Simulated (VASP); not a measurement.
# Band structure of TaAgO₃

TaAgO₃ in the trigonal space group R3c, with a = 5.528 Å and c = 13.716 Å. These bands were calculated in VASP with the PBEsol functional and spin–orbit coupling (4 × 4 × 4 k-points). Dots are the computed points. Zero is the top of the valence band.

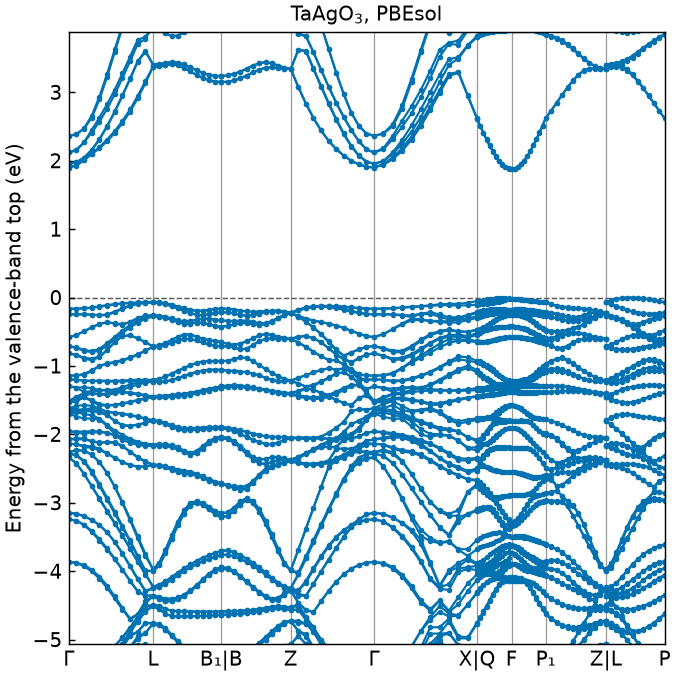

Along this path the valence-band top lies between L and P (about 45 % of the way from L) and the conduction-band bottom at F. The gap between them is 1.88 eV and indirect; the smallest vertical gap is 1.90 eV, at F. Another maximum, between F and Q (about 27 % of the way from F), lies only 7 meV lower. Gaps from PBEsol tend to fall short of measured ones, often by a third or more.

The run (VASP, SCF and bands, PBEsol, spin-orbit, TaAgO3, 10 atoms, k-mesh 4×4×4, cutoff 520 eV) took 6.6 min on 8 MPI ranks of Intel Xeon 6975P-C (Granite Rapids), shared host.
